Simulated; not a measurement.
# Ta2N: symmetry broken, then relaxed and further scans, part 2 of 3

This session takes Ta2N and sets out to break the symmetry and see whether a relaxation comes back.

DFT PBEsol, scalar-relativistic, plane waves, PAW. The steps go on from the part before.

### 8 Relaxation of the disturbed structure

Input file input.yaml:

```yaml
crystal:
  lattice:
    - [3.078615386, 0.0, 0.0]
    - [-1.539307693, 2.6661591328, 0.0]
    - [0.0, 0.0, 4.8232571822]
  atoms:
    - { symbol: Ta, position: [0.6941534865, 0.3576735982, 0.7234816914] }
    - { symbol: Ta, position: [0.3374176673, 0.6437049371, 0.2995809507] }
    - { symbol: "N", position: [-0.0315711539, -0.0013785353, -0.0230626421] }
basis:
  ecutwfc: 420
kpoints:
  mp_grid: { grid: [12, 12, 8] }
hamiltonian:
  xc: pbesol
scf:
  occupations: { method: gaussian, width: 0.15 }
output:
  forces: true
  stress: true
  eigenvalues: true
relax:
  adjacent_minimum: "off"
  f_tol: 0.01
  max_steps: 80
  cell: { stress_tol: 0.1 }
```

Launch:

```bash
> dft run input.yaml --threads 1 --pin off --max-ram 2560MiB --backend cpu --events-out ev --progress --plain --runs-dir out
```

Output:

```text
Warning: RAYON_NUM_THREADS=1 ignored (pool sized by the plan → 1); use --threads N
Engine: dft, x86_64-unknown-linux-gnu
Pseudopotentials: kind: paw
Pseudopotential: Ta, paw, valence charge 13, recommended cutoff 420 eV (normal), Ta.paw
Pseudopotential: N, paw, valence charge 5, recommended cutoff 420 eV (normal), N.paw
Functional definition: PBEsol
  exchange = pbesol_x
  correlation = pbesol_c
Crystal: 3 atoms, lattice volume = 39.590 Å³
Basis set: ecut = 420 eV, 761 PW (Γ), exchange–correlation on 48×48×72 points (8 copies of the dense FFT grid, shifted against one another)
Bands: 20, of which v1, the nominal top of the filled ones, is band 16 counted from 1 (15 counted from 0)
Symmetry: 1 space group operations
Space group: P1 (ITA 1), of the structure as read, at distance tolerance 3.4e-5 Å
k-points: 580 of 1152 (time reversal used)
Non-local potential: Ta, projectors of the file, l = 0: 3, l = 1: 2, l = 2: 2, l = 3: 1
Non-local potential: N, projectors of the file, l = 0: 2, l = 1: 2, l = 2: 1
PAW form: soft (Blöchl's): semilocal exchange-correlation on the pseudo side does not see the compensation charge
PAW frozen core: Ta, regenerated for the run's functional, and the local potential with it (the file was generated under x = pbe(κ = 0.804, μ = 0.2195149727645171), c = pbe(β = 0.06672455060314922))
PAW frozen core: N, regenerated for the run's functional, and the local potential with it (the file was generated under x = pbe(κ = 0.804, μ = 0.2195149727645171), c = pbe(β = 0.06672455060314922))
PAW one-centre angular grid: Ta, 590 points (default); XC on 64 Gauss nodes
PAW one-centre angular grid: N, 110 points (default); XC on 64 Gauss nodes
Initial density: superposition of atomic densities (neutral atoms: chi_scale 0, normalization atom), corrected by the library's trained network
Initial wavefunctions: pseudopotential atomic-orbital guess
Functional: x = pbesol(κ = 0.804, μ = 0.12345679012345678), c = pbesol(β = 0.046)
SCF iter   1: F=—  HF=-19993.285475 eV  |F-HF|=—  |Δ(HF+E_count)|=         —  Δρ=1.53e-2  dr2=9.93e-2  ethr=1.77e-3  ⟨swp⟩=5.0  Hψ=50974  notcnv=0
preconditioner: auto → Kerker (q_TF=auto, 2.619 Å⁻¹)  [metal: Δε(μ)=0.004 eV  Ē_g=7.963 eV  σ=0.150 eV  W_gap=0.01  n_scr=10 (ndim 8)  ℏωp=22.9 eV  f_vac=0.000  D(μ)=1.38/eV (n_scr^D=8)]
SCF iter   2: F=—  HF=-19993.266531 eV  |F-HF|=—  |Δ(HF+E_count)|=   1.89e-2  Δρ=4.41e-3  dr2=3.97e-3  ethr=3.20e-4  ⟨swp⟩=1.2  Hψ=16381  notcnv=0
SCF iter   3: F=—  HF=-19993.266099 eV  |F-HF|=—  |Δ(HF+E_count)|=   4.33e-4  Δρ=2.47e-3  dr2=1.40e-3  ethr=1.28e-5  ⟨swp⟩=1.5  Hψ=12136  notcnv=0
SCF iter   4: F=—  HF=-19993.265913 eV  |F-HF|=—  |Δ(HF+E_count)|=   1.86e-4  Δρ=3.61e-4  dr2=5.13e-5  ethr=4.52e-6  ⟨swp⟩=2.6  Hψ=16594  notcnv=0
SCF iter   5: F=—  HF=-19993.265907 eV  |F-HF|=—  |Δ(HF+E_count)|=   5.56e-6  Δρ=9.57e-5  dr2=4.55e-6  ethr=1.65e-7  ⟨swp⟩=2.0  Hψ=15665  notcnv=0
SCF iter   6: F=—  HF=-19993.265906 eV  |F-HF|=—  |Δ(HF+E_count)|=   8.27e-7  Δρ=3.58e-5  dr2=5.12e-7  ethr=1.47e-8  ⟨swp⟩=2.1  Hψ=13798  notcnv=0
SCF iter   7: F=-19993.265906 eV  HF=-19993.265906 eV  |F-HF|=1.01e-8  |Δ(HF+E_count)|=   9.52e-8  Δρ=4.94e-6  dr2=1.48e-8  ethr=3.23e-10  ⟨swp⟩=6.0  Hψ=42254  notcnv=0
SCF 1 converged in 7 iterations: F = -19993.265906 eV  dr2 = 1.48e-8
relax step   1: F+E_penalty+E_count = -19993.26590625 eV  Δ(F+E_penalty+E_count) = +0.000e0 eV  max|allowed force component| = 5.411e0 eV/Å  Δτ_max = 0.0000 Å  P = +5.702 GPa  Ω = 39.590 Å³  (7 SCF iters, dr2 threshold 1.00e-7 eV, accepted)
Crystal: 3 atoms, lattice volume = 40.719 Å³
Basis set: ecut = 420 eV, 773 PW (Γ), exchange–correlation on 48×48×72 points (8 copies of the dense FFT grid, shifted against one another)
Initial density: handed on by an earlier stage of this run
Initial wavefunctions: those handed on with the density
SCF iter   1: F=—  HF=-19994.426792 eV  |F-HF|=—  |Δ(HF+E_count)|=         —  Δρ=3.04e-2  dr2=1.10e0  ethr=3.10e-3  ⟨swp⟩=8.0  Hψ=62204  notcnv=0
preconditioner: auto → Kerker (q_TF=auto, 2.607 Å⁻¹)  [metal: Δε(μ)=0.010 eV  Ē_g=8.559 eV  σ=0.150 eV  W_gap=0.04  n_scr=10 (ndim 8)  ℏωp=22.5 eV  f_vac=0.000  D(μ)=1.22/eV (n_scr^D=2)]
SCF iter   2: F=—  HF=-19994.268519 eV  |F-HF|=—  |Δ(HF+E_count)|=   1.58e-1  Δρ=1.58e-2  dr2=3.58e-1  ethr=3.10e-3  ⟨swp⟩=2.0  Hψ=17822  notcnv=0  defer=57
SCF iter   3: F=—  HF=-19994.186383 eV  |F-HF|=—  |Δ(HF+E_count)|=   8.21e-2  Δρ=6.86e-3  dr2=6.38e-2  ethr=1.15e-3  ⟨swp⟩=2.0  Hψ=16426  notcnv=0  defer=125
SCF iter   4: F=—  HF=-19994.171356 eV  |F-HF|=—  |Δ(HF+E_count)|=   1.50e-2  Δρ=1.80e-3  dr2=9.68e-4  ethr=2.06e-4  ⟨swp⟩=2.0  Hψ=17075  notcnv=0  defer=126
SCF iter   5: F=—  HF=-19994.171091 eV  |F-HF|=—  |Δ(HF+E_count)|=   2.65e-4  Δρ=4.09e-4  dr2=7.01e-5  ethr=3.12e-6  ⟨swp⟩=2.0  Hψ=16954  notcnv=0  defer=124
SCF iter   6: F=—  HF=-19994.171072 eV  |F-HF|=—  |Δ(HF+E_count)|=   1.92e-5  Δρ=7.77e-5  dr2=3.49e-6  ethr=2.26e-7  ⟨swp⟩=2.0  Hψ=15605  notcnv=0  defer=124
SCF iter   7: F=—  HF=-19994.171071 eV  |F-HF|=—  |Δ(HF+E_count)|=   5.84e-7  Δρ=3.58e-5  dr2=7.66e-7  ethr=9.68e-10  ⟨swp⟩=7.8  Hψ=56869  notcnv=0
SCF iter   8: F=-19994.171071 eV  HF=-19994.171071 eV  |F-HF|=4.86e-9  |Δ(HF+E_count)|=   1.60e-7  Δρ=5.47e-6  dr2=1.16e-8  ethr=9.68e-10  ⟨swp⟩=4.2  Hψ=37174  notcnv=0
SCF 2 converged in 8 iterations: F = -19994.171071 eV  dr2 = 1.16e-8
relax step   2: F+E_penalty+E_count = -19994.17107125 eV  Δ(F+E_penalty+E_count) = -9.052e-1 eV  max|allowed force component| = 9.707e-1 eV/Å  Δτ_max = 0.1987 Å  P = -6.798 GPa  Ω = 40.719 Å³  energy of the carried Pulay correction = -2.026e-3 eV  (8 SCF iters, dr2 threshold 3.00e-7 eV, accepted)
Crystal: 3 atoms, lattice volume = 38.962 Å³
Basis set: ecut = 420 eV, 753 PW (Γ), exchange–correlation on 48×48×72 points (8 copies of the dense FFT grid, shifted against one another)
iter 1 solved again at ethr=1.32e-4 eV; its pass at ethr=3.10e-3 eV (dr2=4.08e-2 eV) is discarded
SCF iter   1: F=—  HF=-19994.272742 eV  |F-HF|=—  |Δ(HF+E_count)|=         —  Δρ=1.06e-2  dr2=4.28e-2  ethr=1.32e-4  ⟨swp⟩=1.1  Hψ=74810  notcnv=0
preconditioner: auto → Kerker (q_TF=auto, 2.626 Å⁻¹)  [metal: Δε(μ)=0.010 eV  Ē_g=8.745 eV  σ=0.150 eV  W_gap=0.04  n_scr=10 (ndim 8)  ℏωp=23.0 eV  f_vac=0.000  D(μ)=0.95/eV (n_scr^D=2)]
SCF iter   2: F=—  HF=-19994.266308 eV  |F-HF|=—  |Δ(HF+E_count)|=   6.43e-3  Δρ=5.37e-3  dr2=9.87e-3  ethr=1.32e-4  ⟨swp⟩=2.0  Hψ=12719  notcnv=0
SCF iter   3: F=—  HF=-19994.264117 eV  |F-HF|=—  |Δ(HF+E_count)|=   2.19e-3  Δρ=1.74e-3  dr2=1.64e-3  ethr=3.18e-5  ⟨swp⟩=2.2  Hψ=15962  notcnv=0
SCF iter   4: F=—  HF=-19994.263719 eV  |F-HF|=—  |Δ(HF+E_count)|=   3.98e-4  Δρ=3.79e-4  dr2=7.14e-5  ethr=5.29e-6  ⟨swp⟩=2.0  Hψ=15402  notcnv=0
SCF iter   5: F=—  HF=-19994.263706 eV  |F-HF|=—  |Δ(HF+E_count)|=   1.30e-5  Δρ=1.30e-4  dr2=9.02e-6  ethr=2.30e-7  ⟨swp⟩=2.0  Hψ=15711  notcnv=0
SCF iter   6: F=—  HF=-19994.263704 eV  |F-HF|=—  |Δ(HF+E_count)|=   2.11e-6  Δρ=2.85e-5  dr2=3.51e-7  ethr=2.91e-8  ⟨swp⟩=2.0  Hψ=15420  notcnv=0
SCF iter   7: F=-19994.263704 eV  HF=-19994.263704 eV  |F-HF|=2.23e-9  |Δ(HF+E_count)|=   5.10e-8  Δρ=3.62e-6  dr2=5.15e-9  ethr=9.68e-10  ⟨swp⟩=5.2  Hψ=46703  notcnv=0
SCF 3 converged in 7 iterations: F = -19994.263704 eV  dr2 = 5.15e-9
relax step   3: F+E_penalty+E_count = -19994.26370353 eV  Δ(F+E_penalty+E_count) = -9.263e-2 eV  max|allowed force component| = 8.112e-1 eV/Å  Δτ_max = 0.0850 Å  P = +6.392 GPa  Ω = 38.962 Å³  energy of the carried Pulay correction = +1.151e-3 eV  (7 SCF iters, dr2 threshold 3.00e-7 eV, accepted)
Crystal: 3 atoms, lattice volume = 39.779 Å³
iter 1 solved again at ethr=4.93e-5 eV; its pass at ethr=3.10e-3 eV (dr2=1.53e-2 eV) is discarded
SCF iter   1: F=—  HF=-19994.295186 eV  |F-HF|=—  |Δ(HF+E_count)|=         —  Δρ=4.90e-3  dr2=1.55e-2  ethr=4.93e-5  ⟨swp⟩=1.0  Hψ=71534  notcnv=0
preconditioner: auto → Kerker (q_TF=auto, 2.617 Å⁻¹)  [metal: Δε(μ)=0.008 eV  Ē_g=8.495 eV  σ=0.150 eV  W_gap=0.03  n_scr=10 (ndim 8)  ℏωp=22.8 eV  f_vac=0.000  D(μ)=1.10/eV (n_scr^D=2)]
SCF iter   2: F=—  HF=-19994.292765 eV  |F-HF|=—  |Δ(HF+E_count)|=   2.42e-3  Δρ=1.77e-3  dr2=2.74e-3  ethr=4.93e-5  ⟨swp⟩=2.0  Hψ=14009  notcnv=0
SCF iter   3: F=—  HF=-19994.292241 eV  |F-HF|=—  |Δ(HF+E_count)|=   5.24e-4  Δρ=8.22e-4  dr2=7.91e-4  ethr=8.85e-6  ⟨swp⟩=1.3  Hψ=11922  notcnv=0
SCF iter   4: F=—  HF=-19994.292014 eV  |F-HF|=—  |Δ(HF+E_count)|=   2.26e-4  Δρ=1.74e-4  dr2=1.56e-5  ethr=2.55e-6  ⟨swp⟩=2.0  Hψ=14213  notcnv=0
SCF iter   5: F=—  HF=-19994.292012 eV  |F-HF|=—  |Δ(HF+E_count)|=   2.70e-6  Δρ=4.81e-5  dr2=1.31e-6  ethr=5.05e-8  ⟨swp⟩=2.0  Hψ=15901  notcnv=0
SCF iter   6: F=-19994.292011 eV  HF=-19994.292011 eV  |F-HF|=5.42e-8  |Δ(HF+E_count)|=   2.19e-7  Δρ=1.34e-5  dr2=8.91e-8  ethr=9.68e-10  ⟨swp⟩=6.1  Hψ=49511  notcnv=0
SCF 4 converged in 6 iterations: F = -19994.292011 eV  dr2 = 8.91e-8
relax step   4: F+E_penalty+E_count = -19994.29201144 eV  Δ(F+E_penalty+E_count) = -2.831e-2 eV  max|allowed force component| = 1.427e-1 eV/Å  Δτ_max = 0.0266 Å  P = -1.354 GPa  Ω = 39.779 Å³  energy of the carried Pulay correction = -3.427e-4 eV  (6 SCF iters, dr2 threshold 3.00e-7 eV, accepted)
Crystal: 3 atoms, lattice volume = 39.610 Å³
iter 1 solved again at ethr=3.68e-6 eV; its pass at ethr=3.10e-3 eV (dr2=1.14e-3 eV) is discarded
SCF iter   1: F=—  HF=-19994.296117 eV  |F-HF|=—  |Δ(HF+E_count)|=         —  Δρ=2.25e-3  dr2=1.10e-3  ethr=3.68e-6  ⟨swp⟩=2.0  Hψ=70060  notcnv=0
preconditioner: auto → Kerker (q_TF=auto, 2.619 Å⁻¹)  [metal: Δε(μ)=0.022 eV  Ē_g=8.560 eV  σ=0.150 eV  W_gap=0.08  n_scr=10 (ndim 8)  ℏωp=22.9 eV  f_vac=0.000  D(μ)=1.04/eV (n_scr^D=2)]
SCF iter   2: F=—  HF=-19994.295947 eV  |F-HF|=—  |Δ(HF+E_count)|=   1.70e-4  Δρ=1.22e-3  dr2=3.08e-4  ethr=3.55e-6  ⟨swp⟩=1.7  Hψ=12165  notcnv=0
SCF iter   3: F=—  HF=-19994.295884 eV  |F-HF|=—  |Δ(HF+E_count)|=   6.31e-5  Δρ=3.89e-4  dr2=6.28e-5  ethr=9.94e-7  ⟨swp⟩=2.1  Hψ=14784  notcnv=0
SCF iter   4: F=—  HF=-19994.295872 eV  |F-HF|=—  |Δ(HF+E_count)|=   1.21e-5  Δρ=8.12e-5  dr2=2.01e-6  ethr=2.03e-7  ⟨swp⟩=2.0  Hψ=15283  notcnv=0
SCF iter   5: F=-19994.295872 eV  HF=-19994.295872 eV  |F-HF|=4.15e-8  |Δ(HF+E_count)|=   4.15e-7  Δρ=1.48e-5  dr2=6.58e-8  ethr=9.68e-10  ⟨swp⟩=6.0  Hψ=51684  notcnv=0
SCF 5 converged in 5 iterations: F = -19994.295872 eV  dr2 = 6.58e-8
relax step   5: F+E_penalty+E_count = -19994.29587150 eV  Δ(F+E_penalty+E_count) = -3.860e-3 eV  max|allowed force component| = 4.134e-3 eV/Å  Δτ_max = 0.0186 Å  P = +0.035 GPa  Ω = 39.610 Å³  energy of the carried Pulay correction = -3.645e-5 eV  (5 SCF iters, dr2 threshold 3.00e-7 eV, accepted)
Crystal: 3 atoms, lattice volume = 39.613 Å³
iter 1 solved again at ethr=1.30e-8 eV; its pass at ethr=3.10e-3 eV (dr2=4.04e-6 eV) is discarded
SCF iter   1: F=—  HF=-19994.295886 eV  |F-HF|=—  |Δ(HF+E_count)|=         —  Δρ=1.11e-4  dr2=5.34e-6  ethr=1.30e-8  ⟨swp⟩=3.0  Hψ=71405  notcnv=0
preconditioner: auto → Kerker (q_TF=auto, 2.619 Å⁻¹)  [metal: Δε(μ)=0.028 eV  Ē_g=8.555 eV  σ=0.150 eV  W_gap=0.10  n_scr=10 (ndim 8)  ℏωp=22.8 eV  f_vac=0.000  D(μ)=1.04/eV (n_scr^D=2)]
SCF iter   2: F=—  HF=-19994.295886 eV  |F-HF|=—  |Δ(HF+E_count)|=   4.78e-7  Δρ=6.29e-5  dr2=1.81e-6  ethr=1.30e-8  ⟨swp⟩=1.5  Hψ=13008  notcnv=0
SCF iter   3: F=—  HF=-19994.295885 eV  |F-HF|=—  |Δ(HF+E_count)|=   5.87e-7  Δρ=1.97e-5  dr2=2.40e-7  ethr=5.85e-9  ⟨swp⟩=2.0  Hψ=15767  notcnv=0
SCF iter   4: F=-19994.295885 eV  HF=-19994.295885 eV  |F-HF|=8.48e-9  |Δ(HF+E_count)|=   5.28e-8  Δρ=5.34e-6  dr2=1.29e-8  ethr=2.36e-10  ⟨swp⟩=4.2  Hψ=36734  notcnv=0
SCF 6 converged in 4 iterations: F = -19994.295885 eV  dr2 = 1.29e-8
relax step   6: F+E_penalty+E_count = -19994.29588524 eV  Δ(F+E_penalty+E_count) = -1.374e-5 eV  max|allowed force component| = 4.779e-4 eV/Å  Δτ_max = 0.0002 Å  P = -0.004 GPa  Ω = 39.613 Å³  energy of the carried Pulay correction = -4.297e-5 eV  (4 SCF iters, dr2 threshold 7.33e-8 eV, accepted)
Initial wavefunctions: pseudopotential atomic-orbital guess (no wavefunctions were taken with the density)
iter 1 solved again at ethr=6.45e-8 eV; its pass at ethr=3.10e-3 eV (dr2=2.00e-5 eV) is discarded
SCF iter   1: F=—  HF=-19994.295920 eV  |F-HF|=—  |Δ(HF+E_count)|=         —  Δρ=8.67e-6  dr2=1.51e-8  ethr=6.45e-8  ⟨swp⟩=4.0  Hψ=85555  notcnv=0
SCF iter   2: F=—  HF=-19994.295921 eV  |F-HF|=—  |Δ(HF+E_count)|=   1.22e-6  Δρ=4.93e-6  dr2=6.43e-9  ethr=4.89e-11  ⟨swp⟩=2.2  Hψ=20120  notcnv=0
SCF iter   3: F=—  HF=-19994.295921 eV  |F-HF|=—  |Δ(HF+E_count)|=  4.73e-11  Δρ=8.00e-7  dr2=3.28e-10  ethr=2.07e-11  ⟨swp⟩=2.0  Hψ=15559  notcnv=0
SCF iter   4: F=-19994.295921 eV  HF=-19994.295921 eV  |F-HF|=2.18e-11  |Δ(HF+E_count)|=  5.82e-11  Δρ=4.05e-7  dr2=4.30e-11  ethr=1.00e-12  ⟨swp⟩=5.2  Hψ=41978  notcnv=0
SCF 7 converged in 4 iterations: F = -19994.295921 eV  dr2 = 4.30e-11
relax step   7: F+E_penalty+E_count = -19994.29592117 eV  Δ(F+E_penalty+E_count) = -3.593e-5 eV  max|allowed force component| = 3.249e-4 eV/Å  Δτ_max = 0.0000 Å  P = +0.002 GPa  Ω = 39.613 Å³  stress off target by 1.12e-2 GPa  SCF on the basis re-selected at this cell (its energy is not comparable with the rows above)  (4 SCF iters)
basis re-selected at this cell: Δ(F+E_penalty+E_count) = -3.593e-5 eV, ΔP = +0.006 GPa vs the last step (what re-selecting the basis moved, of the pressure what is left beyond the Pulay correction that the steps carried, after the strain that the cell walked since its last selection, with what the two solves' SCF thresholds leave and, on support functions, any second-order correction that the steps lacked; it is no measure of the basis error at this ecutwfc). This SCF's stress stands 1.12e-2 GPa from its target on what of the cell is left free (relax.cell.stress_tol is 1.00e-1 GPa) and its largest allowed force component is 3.25e-4 eV/Å (relax.f_tol is 1.00e-2 eV/Å): within both
SCF converged after 4 iterations
Free energy (F): -19994.295921 eV
Harris-Foulkes:  -19994.295921 eV  (|F-HF|=2.18e-11)
Internal energy: -19994.284213 eV  (E = F + TS)
E sigma→0 (E₀):  -19994.290067 eV
Entropy (-TS):   -0.011708 eV (-3.903 meV/atom)
Fermi energy:    20.056514 eV
--- Per-component energies (eV) ---
  E_band       = -164.854605
  E_kinetic    = 866.703126
  E_local      = -1223.004489  (includes V_loc(G=0)·N_el)
  E_nonlocal   = 79.620150
  E_hartree    = 424.136366
  E_xc         = -495.371206
  E_vxc        = -486.086228  (∫ρ·V_xc dr)
  E_paw        = -16668.052311  (= ΣΔE_a)
  E_vpaw       = -250.360349  (= ΣTr[D̂ρ^β])
  E_aug_tail   = 0.000436  (compensation charges beyond the density's cutoff)
  E_ewald      = -2978.771676
  E_core_change = 0.455392  (= ΣΔE_core)
  E_smearing   = -0.011708  (= −TS)
  E_closure    = -0.000000  (closes the sum)
  Σ components = -19994.295921   (vs F -19994.295921, Δ=0.00e0)
--- Forces (eV/Å), atoms counted from 1 ---
  atom   1  Ta    -0.00012948     0.00000383    -0.00032509
  atom   2  Ta     0.00010501    -0.00000071     0.00028948
  atom   3  N      0.00002448    -0.00000313     0.00003519
  max |Σ_I F_I| component: 4.15e-7 eV/Å
--- Stress (GPa, compression-positive) ---
        0.008283      -0.004048      -0.001812
       -0.004048       0.004636       0.001823
       -0.001812       0.001823      -0.006806
  P = ⅓ Tr σ = 0.0020 GPa (0.020 kbar)
--- Band table (eV; the first three rows and the last of 580) ---
  k-point 0: bands = ["-48.3826", "-48.2932", "-15.5155", "-14.6994", "-14.6994", "-14.5617", "-14.5617", "-14.4337", "2.5514", "11.4506", "13.8122", "13.8126", "15.1820", "19.3954", "19.8202", "19.8207", "20.3525", "20.3530", "20.4379", "21.3474"]
  k-point 1: bands = ["-48.3792", "-48.2966", "-15.4780", "-14.6943", "-14.6942", "-14.5669", "-14.5669", "-14.4778", "2.5869", "11.3553", "13.7841", "13.7844", "15.3752", "19.0791", "19.6247", "19.6253", "20.5117", "20.5121", "20.7775", "21.6542"]
  k-point 2: bands = ["-48.3696", "-48.3063", "-15.3701", "-14.6797", "-14.6796", "-14.6016", "-14.5817", "-14.5816", "2.6741", "11.1407", "13.7188", "13.7191", "15.8872", "18.5489", "19.2654", "19.2660", "21.0469", "21.0472", "21.3204", "22.2188"]
  k-point 579: bands = ["-48.2966", "-48.2963", "-15.4756", "-15.4135", "-14.7954", "-14.7694", "-14.7162", "-14.6895", "3.3516", "11.4123", "13.2498", "13.8032", "16.6691", "17.9432", "17.9825", "19.9079", "20.8930", "23.4669", "23.6916", "24.2694"]
--- Relaxed structure (6 steps of the walk, 6 accepted, 1 SCFs on fresh bases) ---
  F+E_penalty+E_count = -19994.29592117 eV   max|allowed force component| = 3.249e-4 eV/Å   (the final SCF, on the basis selected at the relaxed cell)
  cell:  # Å, volume = 39.6133 Å³
    - [3.08123846455266, 5.132301041304653e-5, 4.84701000157947e-5]
    - [-1.5405747852455127, 2.668451226629179, -5.1399654755582665e-5]
    - [7.593795544785018e-5, -4.914255617341875e-5, 4.817838934039738]
  atoms:
    - { symbol: Ta, position: [0.666674980877149, 0.33332869369892765, 0.7469937372397587] }
    - { symbol: Ta, position: [0.33332535386102624, 0.6666712529008781, 0.2530065678510832] }
    - { symbol: N, position: [-3.348381752792086e-7, 5.340019432533836e-8, -3.0509084176117167e-7] }
```

Run time: 10 min. Hardware: 1 thread of Intel Xeon at 2.50GHz (Skylake/Cascade Lake), shared host; peak memory 0.76 GiB.

Relaxation path:

| step | energy from step 1 (eV/cell) | largest force component (eV/Å) | pressure (GPa) | volume (Å³) |
| --- | --- | --- | --- | --- |
| 1 | 0.0000 | 5.4113 | 5.70 | 39.59 |
| 2 | -0.9052 | 0.9707 | -6.80 | 40.72 |
| 3 | -0.9978 | 0.8112 | 6.39 | 38.96 |
| 4 | -1.0261 | 0.1427 | -1.35 | 39.78 |
| 5 | -1.0300 | 0.0041 | 0.03 | 39.61 |
| 6 | -1.0300 | 0.0005 | 0.00 | 39.61 |
| 7 | -1.0300 | 0.0003 | 0.00 | 39.61 |

Step 1 is the start. Step 7 repeats the geometry before it on a plane-wave basis chosen anew for that cell, so its energy need not be comparable with the rows above.

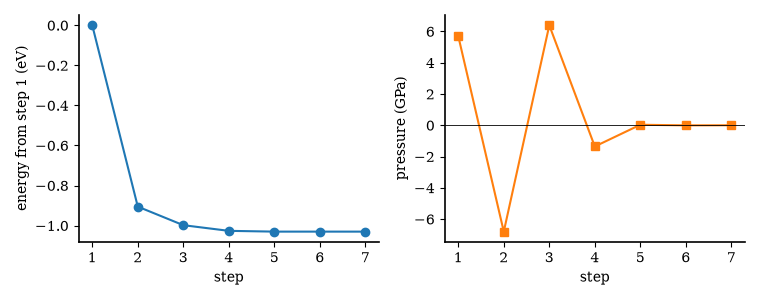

Energy and pressure along the relaxation.

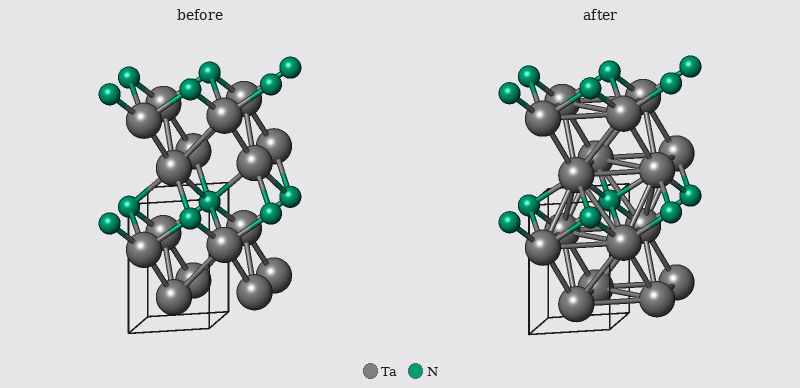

Before and after, at one scale.

|  | before | after | change |
| --- | --- | --- | --- |
| a (Å) | 3.079 | 3.081 | +0.1 % |
| b (Å) | 3.079 | 3.081 | +0.1 % |
| c (Å) | 4.823 | 4.818 | -0.1 % |
| volume (Å³/atom) | 13.20 | 13.20 | +0.1 % |
| shortest distance (Å) | 2.089 | 2.156 | +3.2 % |
| space group (0.01 Å) | P1 | P-3m1 | changed |

[end of part 2 of 3]
